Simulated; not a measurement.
## Run report: BF3, geometry relaxation

BF3, computed with RKS PBE0-D4/def2-TZVP.

Figures and captions count atoms from 1; the log counts them from 0 in places.

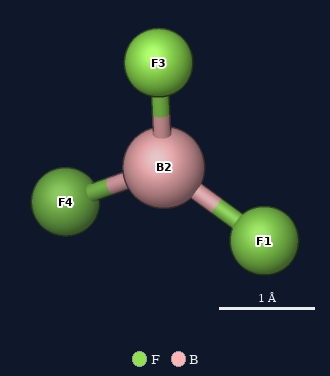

*The starting structure (ball-and-stick view, seen at a tilt; atoms are numbered from 1 in the order of the input).*

**Input**
```yaml
crystal:
  periodic: [false, false, false]
  atoms:
    - {symbol: F, position_ang: [-0.874965, -0.489737, 1.491740]}
    - {symbol: B, position_ang: [0.180632, 0.119181, 1.007710]}
    - {symbol: F, position_ang: [1.187528, -0.587840, 0.540933]}
    - {symbol: F, position_ang: [0.268917, 1.426554, 1.056365]}
basis:
  gaussian: {orbitals: def2-TZVP}
hamiltonian: {xc: pbe0, dispersion: d4}
relax: {f_tol: 0.005, max_steps: 200}
```

Run on 4 threads of Arm Neoverse V2, 23 GiB of memory available, shared host.

Launched with:
```bash
dft run in.yaml --threads 4 --pin off --events-out ev --progress --plain --max-ram 9574MiB
```

**The program's output**
```
Functional definition: PBE0
  name "PBE0"
  cite "Adamo & Barone, J. Chem. Phys. 110, 6158 (1999) doi:10.1063/1.478522"
  cite "Perdew, Burke & Ernzerhof, Phys. Rev. Lett. 77, 3865 (1996) doi:10.1103/PhysRevLett.77.3865"
  parent pbe
  parameter a = 0.25
  parameter kappa = 0.804
  parameter beta = 0.06672455060314922
  exchange = (1 - a)*pbe_x(kappa = kappa, mu = beta*pi^2/3) + a*exact_x
  correlation = pbe_c(beta = beta)
637 factors; their error is unknown
mean field evaluation 1: about -8824.5353 eV, gradient 4.5e1 eV
mean field evaluation 2: about -8822.5107 eV, gradient 6.1e1 eV
mean field evaluation 4: about -8827.0485 eV, gradient 4.2e-1 eV
mean field evaluation 8: about -8827.0867 eV, gradient 9.4e-3 eV
mean field -8827.08667672 eV, -324.3894521553 hartree, gradient 7.6e-6 eV, S^2 0.000000; 0 other end points of the search recorded, 0 dependent functions left out
the calculation of the forces begins
reference -8827.08669997 eV, -324.3894530096 hartree; 16, 16 occupied and 108, 108 virtual orbitals, 637 factors
relax step   1: F+E_penalty+E_count = -8827.11964384 eV  Δ(F+E_penalty+E_count) = +0.000e0 eV  max|allowed force component| = 3.295e-1 eV/Å  Δτ_max = 0.0000 Å  (23 SCF iters, accepted)
these checks for a lower state are left out or cut short: starts, cluster_reference, orbital_swaps, neighbouring_geometries, increment
637 factors; their error is unknown
mean field evaluation 16: about -8826.6134 eV, gradient 8.9e-1 eV
mean field -8826.65338489 eV, -324.3735289741 hartree, gradient 1.4e-5 eV, S^2 0.000000; 0 other end points of the search recorded, 0 dependent functions left out
the calculation of the forces begins
reference -8826.65340806 eV, -324.3735298256 hartree; 16, 16 occupied and 108, 108 virtual orbitals, 637 factors
relax step   2: F+E_penalty+E_count = -8826.68634235 eV  Δ(F+E_penalty+E_count) = +4.333e-1 eV  max|allowed force component| = 3.606e0 eV/Å  Δτ_max = 0.1905 Å  (31 SCF iters, rejected (line search))
these checks for a lower state are left out or cut short: starts, cluster_reference, orbital_swaps, neighbouring_geometries, increment
637 factors; their error is unknown
mean field -8827.09240320 eV, -324.3896625996 hartree, gradient 1.2e-5 eV, S^2 0.000000; 0 other end points of the search recorded, 0 dependent functions left out
the calculation of the forces begins
reference -8827.09242646 eV, -324.3896634543 hartree; 16, 16 occupied and 108, 108 virtual orbitals, 637 factors
relax step   3: F+E_penalty+E_count = -8827.12537459 eV  Δ(F+E_penalty+E_count) = -5.731e-3 eV  max|allowed force component| = 7.234e-3 eV/Å  Δτ_max = 0.0193 Å  (26 SCF iters, accepted)
these checks for a lower state are left out or cut short: starts, cluster_reference, orbital_swaps, neighbouring_geometries, increment
637 factors; their error is unknown
mean field evaluation 32: about -8827.0924 eV, gradient 2.5e-5 eV
mean field -8827.09240391 eV, -324.3896626257 hartree, gradient 3.6e-5 eV, S^2 0.000000; 0 other end points of the search recorded, 0 dependent functions left out
the calculation of the forces begins
reference -8827.09242717 eV, -324.3896634803 hartree; 16, 16 occupied and 108, 108 virtual orbitals, 637 factors
relax step   4: F+E_penalty+E_count = -8827.12537565 eV  Δ(F+E_penalty+E_count) = -1.057e-6 eV  max|allowed force component| = 1.313e-3 eV/Å  Δτ_max = 0.0001 Å  (17 SCF iters, accepted)
```

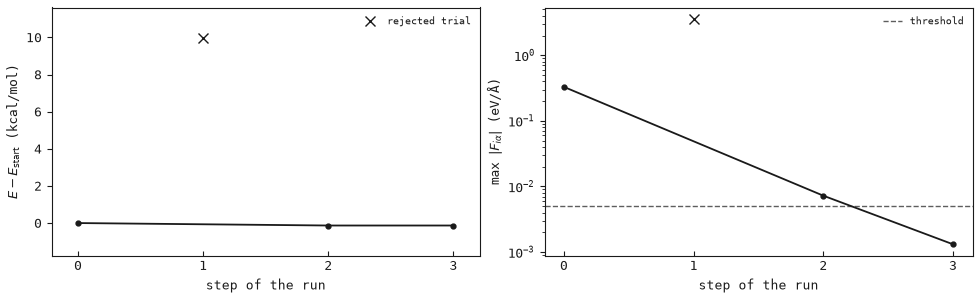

*Progress of the relaxation, step by step (the first geometry is step 0 here and step 1 in the log).*

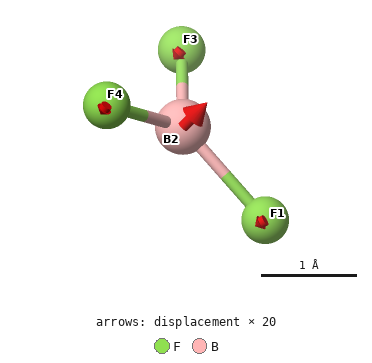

*The starting structure with the displacements as red arrows, magnified 20 times (ball-and-stick view, seen at a tilt). The two geometries are laid on each other by the best rigid fit.*

B2 moves most after the best rigid fit: 0.019 Å. Largest moves by element: B 0.019 Å, F 0.007 Å. Among the contacts that change: B2–F3 1.316 → 1.311 Å. The energy falls by 0.13 kcal/mol in 3 geometry steps. The largest force component goes from 0.33 to 0.0013 eV/Å. The line search rejected the trial step at point 1 (counted from 0) and went back. (Atoms are counted from 1 in the order of the input.)

```
637 factors; their error is unknown
mean field -8827.09240391 eV, -324.3896626257 hartree, gradient 3.6e-5 eV, S^2 0.000000; 1 other end points of the search recorded, 0 dependent functions left out
the calculation of the forces begins
reference -8827.09242717 eV, -324.3896634803 hartree; 16, 16 occupied and 108, 108 virtual orbitals, 637 factors
Total energy: -8827.12539890 eV, -324.3908751693 hartree
Atom 0 at    -0.877148    -0.488130     1.485631 Å, force    -0.000990    -0.000653     0.000395 eV/Å
Atom 1 at     0.190527     0.117037     1.024183 Å, force     0.000004    -0.000017     0.000083 eV/Å
Atom 2 at     1.183450    -0.586523     0.536123 Å, force     0.000862    -0.000644    -0.000454 eV/Å
Atom 3 at     0.265282     1.425774     1.050812 Å, force     0.000124     0.001313    -0.000024 eV/Å
Dipole moment:    -0.000001    -0.000003    -0.000005 e Å
```

**Trajectory as extended XYZ (Å, eV, eV/Å), 4 frames, from step=1 to step=4**
```
4
Properties=species:S:1:pos:R:3:forces:R:3 step=1 energy=-8827.11964
F    -0.8750   -0.4897    1.4917   -0.0435   0.0339  -0.1278
B     0.1806    0.1192    1.0077    0.3295  -0.1290   0.2941
F     1.1875   -0.5878    0.5409   -0.2108   0.1139  -0.0507
F     0.2689    1.4266    1.0564   -0.0752  -0.0189  -0.1157
4
Properties=species:S:1:pos:R:3:forces:R:3 step=2 energy=-8826.68634 accepted=F
F    -0.9046   -0.4887    1.4353    1.1569   0.3088   0.9232
B     0.2607    0.1106    1.1803   -1.5657   0.1156  -3.6063
F     1.1634   -0.5868    0.4825   -0.0783   0.3884   1.5049
F     0.2425    1.4330    0.9987    0.4871  -0.8128   1.1782
4
Properties=species:S:1:pos:R:3:forces:R:3 step=3 energy=-8827.12537
F    -0.8772   -0.4882    1.4857    0.0015   0.0015  -0.0011
B     0.1904    0.1171    1.0242    0.0065  -0.0042  -0.0017
F     1.1836   -0.5866    0.5361   -0.0072   0.0051   0.0031
F     0.2653    1.4259    1.0508   -0.0007  -0.0024  -0.0003
4
Properties=species:S:1:pos:R:3:forces:R:3 step=4 energy=-8827.12538
F    -0.8771   -0.4881    1.4856   -0.0010  -0.0007   0.0004
B     0.1905    0.1170    1.0242    0.0000   0.0000   0.0001
F     1.1834   -0.5865    0.5361    0.0009  -0.0006  -0.0005
F     0.2653    1.4258    1.0508    0.0001   0.0013   0.0000
```

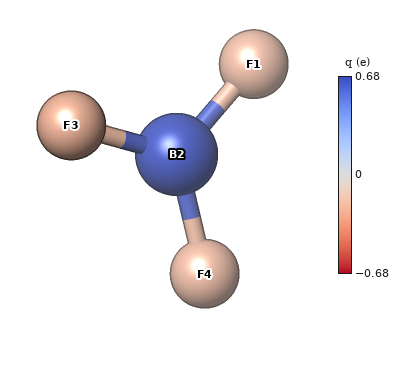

*Mulliken charges, as the colour of each atom (ball-and-stick view, seen at a tilt; atoms are numbered from 1 in the order of the input; Mulliken charges depend strongly on the basis).*

By element: F −0.22 and B +0.65 e.

**Summary**

```json
{"quantity": "outcome", "value": "converged"}
{"quantity": "total energy", "value": "−8827.1254 eV"}
{"quantity": "mean-field energy", "value": "−8827.0924 eV"}
{"quantity": "dispersion energy", "value": "−0.0330 eV"}
{"quantity": "SCF solution under orbital rotations", "value": "stable"}
{"quantity": "largest force (length of the vector) at the end", "value": "0.001 eV/Å"}
{"quantity": "dipole moment", "value": "0.00 D"}
{"quantity": "wall time", "value": "2.5 s (CPU time 8.8 s)"}
{"quantity": "peak memory", "value": "0.45 GiB"}
```
